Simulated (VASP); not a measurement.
**ZnInGaO$_{4}$: single-point calculation (part 1 of 2)**

- system: ZnInGaO$_{4}$ (R3m, 7 atoms in the cell)
- method: Kohn-Sham DFT of a periodic cell, PBE, spin-orbit coupling, VASP PAW PBE potentials, recommended, no spin polarisation (VASP 6.6.1)

The structure derives from a Materials Project entry. It belongs to a series of runs on one base structure; here: grid = ENCUT=400 k=4x4x4 EDIFF=0.001 PREC=Accurate LASPH=True LREAL=False SIGMA=0.02.

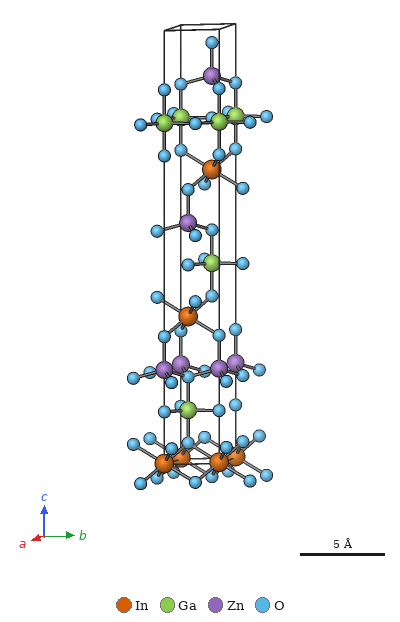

Fig. 1: The structure as given in the input (ball-and-stick view of the cell 3 times as large as that of the calculation, set on its symmetry axes, seen slightly off an axis; bonded neighbours outside the cell are drawn too). An atom can appear more than once, as a periodic image.

INCAR
```
SYSTEM = ZnInGaO4
PREC = Accurate
ENCUT = 400
EDIFF = 0.001
ISMEAR = 0
SIGMA = 0.02
LREAL = .FALSE.
LASPH = .TRUE.
NELM = 100
ALGO = Normal
ISIF = 2
LWAVE = .FALSE.
LCHARG = .FALSE.
LNONCOLLINEAR = .TRUE.
MAGMOM = 0 0 0 0 0 0 0 0 0 0 0 0 0 0 0 0 0 0 0 0 0
LORBIT = 11
LSORBIT = .TRUE.
GGA_COMPAT = .FALSE.
GGA = PE
NBANDS = 78
```

KPOINTS
```
regular mesh
0
G
  4 4 4
  0 0 0
```

POSCAR
```
ZnInGaO4
1.0
    1.6803268679      0.9701371695      8.7134054620
   -1.6803268679      0.9701371695      8.7134054620
    0.0000000000     -1.9402743390      8.7134054620
In Ga Zn O
1 1 1 4
Direct
    0.0027680000      0.0027680000      0.0027680000
    0.7870340000      0.7870340000      0.7870340000
    0.2183820000      0.2183820000      0.2183820000
    0.8635990000      0.8635990000      0.8635990000
    0.1217170000      0.1217170000      0.1217170000
    0.7113580000      0.7113580000      0.7113580000
    0.2951430000      0.2951430000      0.2951430000
```

Launch command:
```bash
cat potpaw_PBE.64/In_d/POTCAR potpaw_PBE.64/Ga_d/POTCAR potpaw_PBE.64/Zn/POTCAR potpaw_PBE.64/O/POTCAR > POTCAR
mpirun -np 1 vasp_ncl > vasp.out
```

OSZICAR
```
N       E                     dE             d eps       ncg     rms          rms(c)
DAV:   1     0.809402684813E+03    0.80940E+03   -0.23100E+04  3320   0.212E+03
DAV:   2     0.141028389745E+03   -0.66837E+03   -0.62399E+03  3224   0.631E+02
DAV:   3    -0.270697882072E+02   -0.16810E+03   -0.16129E+03  3472   0.255E+02
DAV:   4    -0.436679703828E+02   -0.16598E+02   -0.16330E+02  4016   0.865E+01
DAV:   5    -0.442578809432E+02   -0.58991E+00   -0.58741E+00  4202   0.176E+01    0.168E+01
DAV:   6    -0.376312536545E+02    0.66266E+01   -0.19083E+01  5698   0.677E+01    0.102E+01
DAV:   7    -0.379735763188E+02   -0.34232E+00   -0.48692E+00  3448   0.149E+01    0.476E+00
DAV:   8    -0.379153696465E+02    0.58207E-01   -0.38915E-01  5034   0.562E+00    0.274E+00
DAV:   9    -0.379007567881E+02    0.14613E-01   -0.78281E-02  4306   0.341E+00    0.685E-01
DAV:  10    -0.379009358399E+02   -0.17905E-03   -0.17024E-02  3716   0.134E+00    0.243E-01
DAV:  11    -0.379008706812E+02    0.65159E-04   -0.26617E-03  3562   0.656E-01
   1 F= -.37900871E+02 E0= -.37900871E+02  d E =-.221393E-11  mag=    -0.0000     0.0000    -0.0000
```

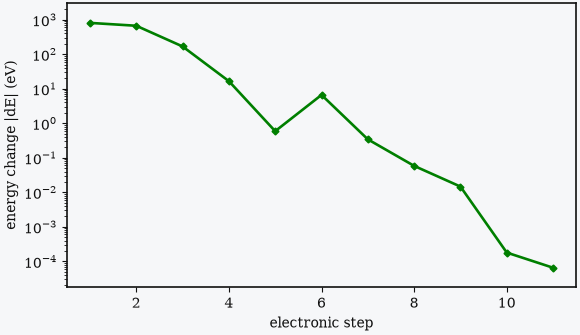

Fig. 2: Convergence of the self-consistent field: energy change |dE| against the electronic step. It takes 11 electronic steps. The density is held fixed in the first few steps, and dE rises again when its update begins.

Parts of OUTCAR
```
SYSTEM = ZnInGaO4
   PREC = Accurate
   ENCUT = 400
   EDIFF = 0.001
   ISMEAR = 0
   LREAL = .FALSE.
   LASPH = .TRUE.
   NELM = 100
   ISIF = 2
   LNONCOLLINEAR = .TRUE.
   LORBIT = 11
   LSORBIT = .TRUE.
   GGA = PE

 Found     20 irreducible k-points:

 Following reciprocal coordinates:
            Coordinates               Weight
  0.000000  0.000000  0.000000      1.000000
  0.250000  0.000000 -0.000000      3.000000
 -0.250000 -0.000000  0.000000      3.000000
  0.500000  0.000000 -0.000000      3.000000
  0.250000  0.250000 -0.000000      3.000000
 -0.250000 -0.250000  0.000000      3.000000
   k-points           NKPTS =     20   k-points in BZ     NKDIM =     20   number of bands    NBANDS=     78
   number of dos      NEDOS =    301   number of ions     NIONS =      7
   total plane-waves  NPLWV = 216000
   dimension x,y,z NGX =    60 NGY =   60 NGZ =   60
   dimension x,y,z NGXF=   120 NGYF=  120 NGZF=  120
   ions per type =               1   1   1   4
   NGX,Y,Z   is equivalent  to a cutoff of  11.17, 11.17, 11.17 a.u.
   NGXF,Y,Z  is equivalent  to a cutoff of  22.35, 22.35, 22.35 a.u.
 SYSTEM =  ZnInGaO4
   PREC   = accura    normal or accurate (medium, high low for compatibility)
   ISTART =      0    job   : 0-new  1-cont  2-samecut
   ICHARG =      2    charge: 1-file 2-atom 10-const
   ISPIN  =      1    spin polarized calculation?
   LNONCOLLINEAR =      T non collinear calculations
   LSORBIT =      T    spin-orbit coupling
   LASPH  =      T    aspherical Exc in radial PAW
   ENCUT  =  400.0 eV  29.40 Ry    5.42 a.u.  14.56 14.56 14.56*2*pi/ulx,y,z
   NELM   =    100;   NELMIN=  2; NELMDL= -5     # of ELM steps
   EDIFF  = 0.1E-02   stopping-criterion for ELM
   LREAL  =      F    real-space projection
   EDIFFG = 0.1E-01   stopping-criterion for IOM
   NSW    =      0    number of steps for IOM
   IBRION =     -1    ionic relax: 0-MD 1-quasi-New 2-CG
   NFREE  =      0    steps in history (QN), initial steepest desc. (CG)
   ISIF   =      2    stress and relaxation
   ISYM   =      2    0-nonsym 1-usesym 2-fastsym
   POTIM  = 0.5000    time-step for ionic-motion
   TEBEG  =    0.0;   TEEND  =   0.0 temperature during run
   PSTRESS=    0.0 pullay stress
   NELECT =      62.0000    total number of electrons
   NUPDOWN=      -1.0000    fix difference up-down
   EMIN   =  10.00;   EMAX   =-10.00  energy-range for DOS
   EFERMI =   0.00;   METHOD = LEGACY
   ISMEAR =     0;   SIGMA  =   0.02  broadening in eV -4-tet -1-fermi 0-gaus
   EFERMI_NEDOS =   21; number of points for ismear=-14 and -15
   IALGO  =     38    algorithm
   IMIX   =      4    mixing-type and parameters
     AMIX     =   0.40;   BMIX     =  1.00
     AMIX_MAG =   1.60;   BMIX_MAG =  1.00
  volume/ion in A,a.u.               =      12.17        82.16
  Fermi-wavevector in a.u.,A,eV,Ry     =   1.472369  2.782374 29.495673  2.167871
  Thomas-Fermi vector in A             =   2.587392
   LORBIT       =     11    0 simple, 1 ext, 2 COOP (PROOUT), +10 PAW based schemes
   GGA     = PE    functional components
   LHFCALC =     F    Hartree Fock is set to
   AEXX    =    0.0000 exact exchange contribution
   IVDW    =     0    specifies the selected vdW correction
   LEPSILON=     F    determine dielectric tensor
   LRPA    =     F    only Hartree local field effects (RPA)
 Gauss-broadening in eV      SIGMA  =   0.02
  energy-cutoff  :      400.00
  volume of cell :       85.22
 maximum number of plane-waves:      3164
 NGX is ok and might be reduce to    60
   NGX = 29   NGY = 29   NGZ = 29

 number of electron      61.9999976 magnetization       0.0000000     -0.0000000      0.0000000

 number of electron      61.9999977 magnetization       0.0000000      0.0000000      0.0000000

 number of electron      61.9999977 magnetization      -0.0000000     -0.0000000     -0.0000000

 Free energy of the ion-electron system (eV)
  ---------------------------------------------------
  ext. energy  EPLUGINS =         0.00000000
  ---------------------------------------------------
  free energy    TOTEN  =       -37.90087068 eV

  energy without entropy =      -37.90087068  energy(sigma->0) =      -37.90087068

 E-fermi :   3.6915     XC(G=0): -11.0140     alpha+bet :-11.3826

 val. band max:        3.6044929699   @ k =   0.0000   0.0000   0.0000
 cond. band min:       4.6068731287   @ k =   0.0000   0.0000   0.0000
 fundamental gap:      1.0023801588
 Fermi energy:         3.6915191877

 k-point     1 :       0.0000    0.0000    0.0000
  band No.  band energies     occupation
      1     -14.8998      1.00000
      2     -14.8998      1.00000
      3     -14.0169      1.00000
      4     -14.0169      1.00000
      5     -13.4265      1.00000
      6     -13.4265      1.00000
      7     -13.0456      1.00000
      8     -13.0456      1.00000
      9     -10.0049      1.00000
     10     -10.0049      1.00000
     11      -9.6133      1.00000
     12      -9.6133      1.00000
     13      -9.5887      1.00000
     14      -9.5887      1.00000
     15      -9.5763      1.00000
     16      -9.5763      1.00000
     17      -9.4622      1.00000
     18      -9.4622      1.00000
     19      -9.2584      1.00000
     20      -9.2584      1.00000
     21      -8.9346      1.00000
     22      -8.9346      1.00000
     23      -8.7824      1.00000
     24      -8.7824      1.00000
     25      -8.5821      1.00000
     26      -8.5821      1.00000
     27      -8.5774      1.00000
     28      -8.5774      1.00000
     29      -1.4261      1.00000
     30      -1.4261      1.00000
     31      -1.4123      1.00000
     32      -1.4123      1.00000
     33      -1.3207      1.00000
     34      -1.3207      1.00000
     35      -1.2433      1.00000
     36      -1.2433      1.00000
     37      -0.3754      1.00000
     38      -0.3754      1.00000
     39      -0.2857      1.00000
     40      -0.2857      1.00000
     41       0.0441      1.00000
     42       0.0441      1.00000
     43       1.1378      1.00000
     44       1.1378      1.00000
     45       1.1551      1.00000
     46       1.1551      1.00000
     47       1.3863      1.00000
     48       1.3863      1.00000
     49       2.2223      1.00000
     50       2.2223      1.00000
     51       2.2730      1.00000
     52       2.2730      1.00000
     53       2.7860      1.00000
     54       2.7860      1.00000
     55       2.8007      1.00000
     56       2.8007      1.00000
     57       3.0450      1.00000
     58       3.0450      1.00000
     59       3.5637      1.00000
     60       3.5637      1.00000
     61       3.6045      1.00000
     62       3.6045      1.00000
     63       4.6069      0.00000
     64       4.6069      0.00000
     65       7.7458      0.00000
     66       7.7458      0.00000
     67       8.4247      0.00000
     68       8.4247      0.00000
     69       9.2894      0.00000
     70       9.2894      0.00000
     71      13.5132      0.00000
     72      13.5132      0.00000
     73      13.7194      0.00000
     74      13.7194      0.00000

 k-point     2 :       0.2500    0.0000   -0.0000
  band No.  band energies     occupation
      1     -14.5785      1.00000
      2     -14.5782      1.00000
      3     -13.7564      1.00000
      4     -13.7559      1.00000
      5     -13.3523      1.00000
      6     -13.3522      1.00000
      7     -13.2038      1.00000
      8     -13.2024      1.00000
      9      -9.8952      1.00000
     10      -9.8921      1.00000
     11      -9.6575      1.00000
     12      -9.6530      1.00000
     13      -9.5079      1.00000
     14      -9.4967      1.00000
     15      -9.4600      1.00000
     16      -9.4542      1.00000
     17      -9.3304      1.00000
     18      -9.2812      1.00000
     19      -9.2687      1.00000
     20      -9.2651      1.00000
     21      -8.9826      1.00000
     22      -8.9109      1.00000
     23      -8.6894      1.00000
     24      -8.6862      1.00000
     25      -8.5522      1.00000
     26      -8.5496      1.00000
     27      -8.3070      1.00000
     28      -8.2823      1.00000
     29      -2.1170      1.00000
     30      -2.1025      1.00000
     31      -1.4398      1.00000
     32      -1.4092      1.00000
     33      -1.2097      1.00000
     34      -1.1710      1.00000
     35      -1.0879      1.00000
     36      -1.0810      1.00000
     37      -0.8392      1.00000
     38      -0.7578      1.00000
     39      -0.4748      1.00000
     40      -0.3913      1.00000
     41      -0.3474      1.00000
     42      -0.2967      1.00000
     43       0.3363      1.00000
     44       0.3736      1.00000
     45       0.5390      1.00000
     46       0.5434      1.00000
     47       0.9888      1.00000
     48       0.9920      1.00000
     49       1.3444      1.00000
     50       1.3831      1.00000
     51       1.6622      1.00000
     52       1.6657      1.00000
     53       2.1693      1.00000
     54       2.1715      1.00000
     55       2.7663      1.00000
     56       2.7690      1.00000
     57       2.7992      1.00000
     58       2.8006      1.00000
     59       3.1208      1.00000
     60       3.1233      1.00000
     61       3.1894      1.00000
     62       3.2083      1.00000
     63       7.1856      0.00000
     64       7.1892      0.00000
     65       8.4822      0.00000
     66       8.4858      0.00000
     67       9.3324      0.00000
     68       9.3419      0.00000
     69      10.8978      0.00000
     70      10.9003      0.00000
     71      12.0924      0.00000
     72      12.1077      0.00000
     73      12.6728      0.00000
     74      12.7047      0.00000

 k-point     3 :      -0.2500   -0.0000    0.0000
  band No.  band energies     occupation
      1     -14.5785      1.00000
      2     -14.5782      1.00000
      3     -13.7564      1.00000
      4     -13.7559      1.00000
      5     -13.3523      1.00000
      6     -13.3522      1.00000
      7     -13.2038      1.00000
      8     -13.2024      1.00000
      9      -9.8952      1.00000
     10      -9.8921      1.00000
     11      -9.6575      1.00000
     12      -9.6530      1.00000
     13      -9.5079      1.00000
     14      -9.4966      1.00000
     15      -9.4600      1.00000
     16      -9.4542      1.00000
     17      -9.3304      1.00000
     18      -9.2812      1.00000
     19      -9.2687      1.00000
     20      -9.2651      1.00000
     21      -8.9826      1.00000
     22      -8.9109      1.00000
     23      -8.6894      1.00000
     24      -8.6862      1.00000
     25      -8.5522      1.00000
     26      -8.5496      1.00000
     27      -8.3070      1.00000
     28      -8.2823      1.00000
     29      -2.1170      1.00000
     30      -2.1025      1.00000
     31      -1.4398      1.00000
     32      -1.4092      1.00000
     33      -1.2097      1.00000
     34      -1.1710      1.00000
     35      -1.0879      1.00000
     36      -1.0810      1.00000
     37      -0.8392      1.00000
     38      -0.7578      1.00000
     39      -0.4748      1.00000
     40      -0.3913      1.00000
     41      -0.3474      1.00000
     42      -0.2967      1.00000
     43       0.3363      1.00000
     44       0.3736      1.00000
     45       0.5390      1.00000
     46       0.5434      1.00000
     47       0.9888      1.00000
     48       0.9920      1.00000
     49       1.3444      1.00000
     50       1.3831      1.00000
     51       1.6622      1.00000
     52       1.6657      1.00000
     53       2.1693      1.00000
     54       2.1715      1.00000
     55       2.7663      1.00000
     56       2.7690      1.00000
     57       2.7992      1.00000
     58       2.8006      1.00000
     59       3.1208      1.00000
     60       3.1233      1.00000
     61       3.1894      1.00000
     62       3.2083      1.00000
     63       7.1856      0.00000
     64       7.1892      0.00000
     65       8.4822      0.00000
     66       8.4858      0.00000
     67       9.3324      0.00000
     68       9.3419      0.00000
     69      10.8978      0.00000
     70      10.9003      0.00000
     71      12.0924      0.00000
     72      12.1077      0.00000
     73      12.6728      0.00000
     74      12.7047      0.00000

 k-point     4 :       0.5000    0.0000   -0.0000
  band No.  band energies     occupation
      1     -14.2092      1.00000
      2     -14.2092      1.00000
      3     -13.6856      1.00000
      4     -13.6856      1.00000
      5     -13.2725      1.00000
      6     -13.2725      1.00000
      7     -13.1469      1.00000
      8     -13.1469      1.00000
      9      -9.7344      1.00000
     10      -9.7344      1.00000
     11      -9.6718      1.00000
     12      -9.6718      1.00000
     13      -9.5060      1.00000
     14      -9.5060      1.00000
     15      -9.3011      1.00000
     16      -9.3011      1.00000
     17      -9.2542      1.00000
     18      -9.2542      1.00000
     19      -9.1033      1.00000
     20      -9.1033      1.00000
     21      -9.0262      1.00000
     22      -9.0262      1.00000
     23      -8.6916      1.00000
     24      -8.6916      1.00000
     25      -8.4588      1.00000
     26      -8.4588      1.00000
     27      -7.9057      1.00000
     28      -7.9057      1.00000
     29      -3.2117      1.00000
     30      -3.2117      1.00000
     31      -1.6001      1.00000
     32      -1.6001      1.00000
     33      -1.2264      1.00000
     34      -1.2264      1.00000
     35      -1.0169      1.00000
     36      -1.0169      1.00000
     37      -0.9817      1.00000
     38      -0.9817      1.00000
     39      -0.3871      1.00000
     40      -0.3871      1.00000
     41      -0.2457      1.00000
     42      -0.2457      1.00000
     43      -0.1142      1.00000
     44      -0.1142      1.00000
     45       0.0527      1.00000
     46       0.0527      1.00000
     47       0.1934      1.00000
     48       0.1934      1.00000
     49       1.1033      1.00000
     50       1.1033      1.00000
     51       1.2168      1.00000
     52       1.2168      1.00000
     53       1.4268      1.00000
     54       1.4268      1.00000
     55       2.4791      1.00000
     56       2.4791      1.00000
     57       2.5023      1.00000
     58       2.5023      1.00000
     59       3.0469      1.00000
     60       3.0469      1.00000
     61       3.3090      1.00000
     62       3.3090      1.00000
     63       8.6487      0.00000
     64       8.6487      0.00000
     65       9.2962      0.00000
     66       9.2962      0.00000
     67      10.0245      0.00000
     68      10.0245      0.00000
     69      10.6972      0.00000
     70      10.6972      0.00000
     71      11.8601      0.00000
     72      11.8601      0.00000
     73      12.3278      0.00000
     74      12.3278      0.00000
```

The PBE single point with spin-orbit coupling behind this (7 atoms in its input) took 12 min of wall time on one MPI rank of AMD EPYC 9R45 (Zen 5). The host was shared, so the time is rough.
